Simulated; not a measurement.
# C2H3AlO2: a spread of methods and bases, part 2 of 2

Gaussian basis; the settings change from run to run.

## 6. B3LYP/def2-TZVPP

Options: density fitting with cc-pVTZ-jkfit, a grid of angular degree 23, D3(BJ) with three-body dispersion, high accuracy.

File in.yaml:

```yaml
crystal:
  periodic: [false, false, false]
  atoms:
    - {symbol: C, position_ang: [1.522589, 1.108869, 0.450852]}
    - {symbol: C, position_ang: [0.558091, 0.249574, 0.182841]}
    - {symbol: O, position_ang: [0.570900, -1.159397, 0.422925]}
    - {symbol: Al, position_ang: [-0.929001, -0.732216, -0.287767]}
    - {symbol: O, position_ang: [-2.357925, -1.441480, -0.779444]}
    - {symbol: H, position_ang: [2.454693, 0.781717, 0.902574]}
    - {symbol: H, position_ang: [1.394487, 2.158238, 0.221509]}
    - {symbol: H, position_ang: [-3.121636, -1.022305, -1.169289]}
basis:
  gaussian: {orbitals: def2-TZVPP, fitting: {mean_field: cc-pVTZ-jkfit}, final_grid: {core_spheres: 8, valence_spheres: 7, degree: 23}}
hamiltonian: {xc: {name: B3LYP}, dispersion: d3bjatm}
accuracy: high
output: {forces: true}
```

Run with:

```bash
dft run in.yaml --threads 2 --pin off --events-out ev --progress --plain --max-ram 4352MiB
```

Standard output, cut to the lines that bear on the results:

```text
Functional definition: B3LYP
  name "B3LYP"
  cite "Stephens, Devlin, Chabalowski & Frisch, J. Phys. Chem. 98, 11623 (1994) doi:10.1021/j100096a001"
  cite "Becke, Phys. Rev. A 38, 3098 (1988) doi:10.1103/PhysRevA.38.3098"
  cite "Lee, Yang & Parr, Phys. Rev. B 37, 785 (1988) doi:10.1103/PhysRevB.37.785"
  cite "Vosko, Wilk & Nusair, Can. J. Phys. 58, 1200 (1980) doi:10.1139/p80-159"
[...]
527 factors; integrals over basis functions are off by at most 8.2e-1 eV
[...]
mean field -12817.58856241 eV, -471.0376915950 hartree, gradient 3.2e-8 eV, S^2 0.000000; 0 other end points of the search recorded, 0 dependent functions left out
[...]
reference -12817.58860674 eV, -471.0376932240 hartree; 22, 22 occupied and 186, 186 virtual orbitals, 527 factors
Total energy: -12817.83000285 eV, -471.0465643674 hartree
Atom 0 at     1.522589     1.108869     0.450852 Å, force     0.075579     0.084257     0.018165 eV/Å
Atom 1 at     0.558091     0.249574     0.182841 Å, force     0.006724     0.341721    -0.053891 eV/Å
Atom 2 at     0.570900    -1.159397     0.422925 Å, force     0.058961    -0.375910     0.087015 eV/Å
Atom 3 at    -0.929001    -0.732216    -0.287767 Å, force     0.013077     0.032048     0.000485 eV/Å
Atom 4 at    -2.357925    -1.441480    -0.779444 Å, force    -0.072195    -0.041514    -0.022745 eV/Å
Atom 5 at     2.454693     0.781717     0.902574 Å, force    -0.052123     0.031699    -0.027364 eV/Å
Atom 6 at     1.394487     2.158238     0.221509 Å, force     0.025257    -0.065126     0.021583 eV/Å
Atom 7 at    -3.121636    -1.022305    -1.169289 Å, force    -0.055280    -0.007175    -0.023248 eV/Å
Dipole moment:    -0.723576     0.174601    -0.335775 e Å
```

It took 2.6 s on 2 threads of Arm Neoverse V1, shared host; peak memory 0.27 GiB.

Largest force 0.390 eV/Å, dipole 3.92 D.

## 7. BLYP/def2-TZVP

Options: D3(BJ) with three-body dispersion, the search for lower states set to light.

in.yaml: that of step 6 with these lines changed.

```diff
@@ -12,5 +12,4 @@
 basis:
-  gaussian: {orbitals: def2-TZVPP, fitting: {mean_field: cc-pVTZ-jkfit}, final_grid: {core_spheres: 8, valence_spheres: 7, degree: 23}}
-hamiltonian: {xc: {name: B3LYP}, dispersion: d3bjatm}
-accuracy: high
-output: {forces: true}
+  gaussian: {orbitals: def2-TZVP}
+hamiltonian: {xc: {name: BLYP}, dispersion: d3bjatm}
+scf: {lower_state_search: light}
```

The command is unchanged.

Standard output:

```text
Functional definition: BLYP
  name "BLYP"
  cite "Becke, Phys. Rev. A 38, 3098 (1988) doi:10.1103/PhysRevA.38.3098"
  cite "Lee, Yang & Parr, Phys. Rev. B 37, 785 (1988) doi:10.1103/PhysRevB.37.785"
  parameter beta = 0.0042
  parameter a = 0.04918
  parameter b = 0.132
  parameter c = 0.2533
  parameter d = 0.349
  exchange = b88_x(beta = beta)
  correlation = lyp_c(a = a, b = b, c = c, d = d)
1053 factors; their error is unknown
mean field evaluation 1: about -12794.2315 eV, gradient 1.0e2 eV
mean field evaluation 2: about -12667.9501 eV, gradient 2.3e2 eV
mean field evaluation 4: about -12811.5477 eV, gradient 4.8e1 eV
mean field evaluation 8: about -12815.7630 eV, gradient 4.6e-1 eV
mean field evaluation 16: about -12815.7399 eV, gradient 3.7e-4 eV
mean field -12815.73989119 eV, -470.9697541806 hartree, gradient 4.9e-5 eV, S^2 0.000000; 0 other end points of the search recorded, 0 dependent functions left out
reference -12815.74023183 eV, -470.9697666990 hartree; 22, 22 occupied and 157, 157 virtual orbitals, 1053 factors
Total energy: -12816.03296749 eV, -470.9805245362 hartree
```

It took 2.3 s on 2 threads of Arm Neoverse V1, shared host.

## 8. BHLYP/pcseg-2

Set apart from the defaults: a point charge of 2.00 e beside it.

in.yaml: that of step 7 with these lines changed.

```diff
@@ -12,4 +12,4 @@
 basis:
-  gaussian: {orbitals: def2-TZVP}
-hamiltonian: {xc: {name: BLYP}, dispersion: d3bjatm}
-scf: {lower_state_search: light}
+  gaussian: {orbitals: pcseg-2, point_charges: [{charge: 2.00, position_ang: [7.324, -0.133, 0.016]}]}
+hamiltonian: {xc: {name: BHLYP}}
+output: {forces: true}
```

The command is unchanged.

Standard output, cut to the lines that bear on the results:

```text
Functional definition: BHLYP
  name "BHLYP"
  cite "Becke, J. Chem. Phys. 98, 1372 (1993) doi:10.1063/1.464304"
  cite "Becke, Phys. Rev. A 38, 3098 (1988) doi:10.1103/PhysRevA.38.3098"
  cite "Lee, Yang & Parr, Phys. Rev. B 37, 785 (1988) doi:10.1103/PhysRevB.37.785"
[...]
1173 factors; their error is unknown
[...]
mean field -12813.91183388 eV, -470.9025743138 hartree, gradient 4.0e-5 eV, S^2 0.000000; 0 other end points of the search recorded, 0 dependent functions left out
[...]
reference -12813.91202122 eV, -470.9025811982 hartree; 22, 22 occupied and 174, 174 virtual orbitals, 1173 factors
Total energy: -12813.91202122 eV, -470.9025811982 hartree
Atom 0 at     1.522589     1.108869     0.450852 Å, force     0.013713    -0.020252    -0.217403 eV/Å
Atom 1 at     0.558091     0.249574     0.182841 Å, force     0.212628    -0.260240     0.086771 eV/Å
Atom 2 at     0.570900    -1.159397     0.422925 Å, force     0.014444     0.668971    -0.233826 eV/Å
Atom 3 at    -0.929001    -0.732216    -0.287767 Å, force    -0.498940    -0.522798     0.053773 eV/Å
Atom 4 at    -2.357925    -1.441480    -0.779444 Å, force     0.338302     0.735226    -0.033593 eV/Å
Atom 5 at     2.454693     0.781717     0.902574 Å, force    -0.244393     0.065942     0.017521 eV/Å
Atom 6 at     1.394487     2.158238     0.221509 Å, force     0.051928    -0.341079     0.127059 eV/Å
Atom 7 at    -3.121636    -1.022305    -1.169289 Å, force     0.265685    -0.319827     0.180658 eV/Å
Dipole moment:    -1.154764     0.160688    -0.422902 e Å
```

It took 4.4 s on 2 threads of Arm Neoverse V1, shared host; peak memory 0.41 GiB.

Largest force 0.810 eV/Å, dipole 5.96 D.

## 9. revPBE0/ANO-RCC-VTZP

Set apart from the defaults: charge +1, multiplicity 2, restricted open-shell orbitals, density fitting with cc-pVTZ-jkfit, high accuracy.

in.yaml: that of step 8 with these lines changed.

```diff
@@ -12,4 +12,7 @@
 basis:
-  gaussian: {orbitals: pcseg-2, point_charges: [{charge: 2.00, position_ang: [7.324, -0.133, 0.016]}]}
-hamiltonian: {xc: {name: BHLYP}}
+  gaussian: {orbitals: ANO-RCC-VTZP, fitting: {mean_field: cc-pVTZ-jkfit}}
+total_charge: 1
+magnetization: {spin_polarized: false, initial_magnetization: 1}
+hamiltonian: {xc: {name: revPBE0}}
+accuracy: high
 output: {forces: true}
```

The command is unchanged.

Standard output, cut to the lines that bear on the results:

```text
Functional definition: revPBE0
  name "revPBE0"
  cite "Zhang & Yang, Phys. Rev. Lett. 80, 890 (1998) doi:10.1103/PhysRevLett.80.890"
  cite "Adamo & Barone, J. Chem. Phys. 110, 6158 (1999) doi:10.1063/1.478522"
  cite "Perdew, Burke & Ernzerhof, Phys. Rev. Lett. 77, 3865 (1996) doi:10.1103/PhysRevLett.77.3865"
[...]
527 factors; integrals over basis functions are off by at most 1.2e0 eV
[...]
mean field -12819.68495499 eV, -471.1147326012 hartree, gradient 6.4e-8 eV, S^2 0.750000; 4 other end points of the search recorded, 0 dependent functions left out
[...]
reference -12819.68496068 eV, -471.1147328104 hartree; 22, 21 occupied and 174, 175 virtual orbitals, 527 factors
Total energy: -12819.68496068 eV, -471.1147328104 hartree
Relativity: scalar
Atom 0 at     1.522589     1.108869     0.450852 Å, force     3.093995     1.799084     1.019325 eV/Å
Atom 1 at     0.558091     0.249574     0.182841 Å, force    -3.171529    -4.584453    -0.588655 eV/Å
Atom 2 at     0.570900    -1.159397     0.422925 Å, force     1.877255     2.636471     0.360997 eV/Å
Atom 3 at    -0.929001    -0.732216    -0.287767 Å, force    -2.429056    -0.362790    -0.975377 eV/Å
Atom 4 at    -2.357925    -1.441480    -0.779444 Å, force     0.700212     0.390865     0.234607 eV/Å
Atom 5 at     2.454693     0.781717     0.902574 Å, force     0.124723     0.069804     0.041383 eV/Å
Atom 6 at     1.394487     2.158238     0.221509 Å, force    -0.012568     0.083298    -0.019076 eV/Å
Atom 7 at    -3.121636    -1.022305    -1.169289 Å, force    -0.183032    -0.032280    -0.073203 eV/Å
Dipole moment:     0.176082     0.842054    -0.063351 e Å
```

Run time: 40 s. Hardware: 2 threads of Arm Neoverse V1, shared host; peak memory 0.73 GiB.

Largest force 5.606 eV/Å.

## 10. rPW86-PBE/def2-mTZVPP

Set apart from the defaults: charge -1, multiplicity 2, a point charge of 2.00 e beside it, high accuracy.

in.yaml: that of step 9 with these lines changed.

```diff
@@ -12,7 +12,6 @@
 basis:
-  gaussian: {orbitals: ANO-RCC-VTZP, fitting: {mean_field: cc-pVTZ-jkfit}}
-total_charge: 1
-magnetization: {spin_polarized: false, initial_magnetization: 1}
-hamiltonian: {xc: {name: revPBE0}}
+  gaussian: {orbitals: def2-mTZVPP, point_charges: [{charge: 2.00, position_ang: [6.125, -0.220, 0.271]}]}
+total_charge: -1
+magnetization: {spin_polarized: true, initial_magnetization: 1}
+hamiltonian: {xc: {name: rPW86-PBE}}
 accuracy: high
-output: {forces: true}
```

The command is unchanged.

Standard output:

```text
Functional definition: rPW86-PBE
  name "rPW86-PBE"
  cite "Murray, Lee & Langreth, J. Chem. Theory Comput. 5, 2754 (2009) doi:10.1021/ct900365q"
  cite "Perdew, Burke & Ernzerhof, Phys. Rev. Lett. 77, 3865 (1996) doi:10.1103/PhysRevLett.77.3865"
  parent pbe
  exchange = rpw86_x
  correlation = pbe_c
2493 factors; integrals over basis functions are off by at most 2.1e-8 eV
mean field evaluation 1: about -12823.5241 eV, gradient 5.7e1 eV
mean field evaluation 2: about -12686.3665 eV, gradient 1.5e2 eV
mean field evaluation 4: about -12835.6821 eV, gradient 3.5e1 eV
mean field evaluation 8: about -12840.9645 eV, gradient 1.6e0 eV
mean field evaluation 16: about -12840.9735 eV, gradient 9.2e-3 eV
mean field evaluation 32: about -12840.9735 eV, gradient 4.7e-8 eV
mean field -12840.97348787 eV, -471.8970717548 hartree, gradient 4.7e-8 eV, S^2 0.752336; 1 other end points of the search recorded, 0 dependent functions left out
reference -12840.97350142 eV, -471.8970722529 hartree; 23, 22 occupied and 100, 101 virtual orbitals, 2493 factors
Total energy: -12840.97350142 eV, -471.8970722529 hartree
```

Run time: 21 s. Hardware: 2 threads of Arm Neoverse V1, shared host; peak memory 0.69 GiB.

⟨S²⟩ 0.752.

## 11. The runs in one table

```tsv
level	charge	multiplicity	geometry	functions	energy (eV)	time
PBE/cc-pVTZ	0	1	relaxed	196	-12805.867	1.6 s
B3LYP5/def2-SVP	0	1	shaken	89	-12802.325	1.8 s
B97/STO-3G	0	1	relaxed	32	-12647.945	1.8 s
CAM-B3LYP/ANO-RCC-VTZP	0	1	shaken	196	-12826.448	17 s
B3LYP/def2-TZVPP	0	1	relaxed	208	-12817.830	2.6 s
BLYP/def2-TZVP	0	1	relaxed	179	-12816.033	2.3 s
BHLYP/pcseg-2	0	1	relaxed, point charge	196	-12813.912	4.4 s
revPBE0/ANO-RCC-VTZP	1	2	relaxed	196	-12819.685	40 s
rPW86-PBE/def2-mTZVPP	-1	2	relaxed, point charge	123	-12840.974	21 s
```

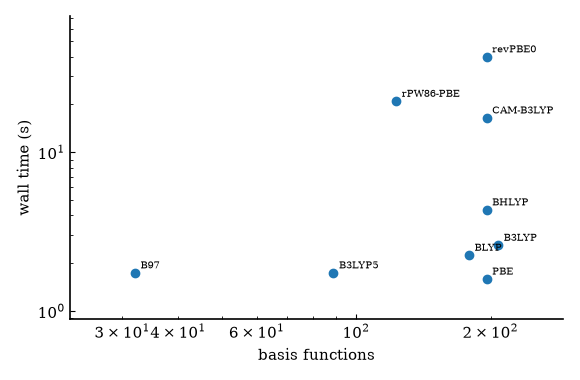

Wall time against the number of basis functions (shared host).

## 12. Results

The summary covers parts 1 to 2.

```
                                         quantity                       value
                                             runs                           9
                                         quickest          PBE/cc-pVTZ, 1.6 s
                                          slowest  revPBE0/ANO-RCC-VTZP, 40 s
spread of total energies, same state and geometry                    169.9 eV
                  dipole, same state and geometry              3.67 to 4.61 D
```

What this shows: Run time spans a factor of 25, from PBE/cc-pVTZ to revPBE0/ANO-RCC-VTZP. The jobs differ in tasks and options as well as level. The totals spread over 170 eV; they can't be compared across methods or bases. At the PBE0-D4/def2-TZVP geometry and in the same state, runs without warnings or point charges leave forces up to 4.09 eV/Å (B97/STO-3G), against 20.0 eV/Å where the atoms were moved. At that geometry and state the dipole changes by 26 % between the lowest and highest value.
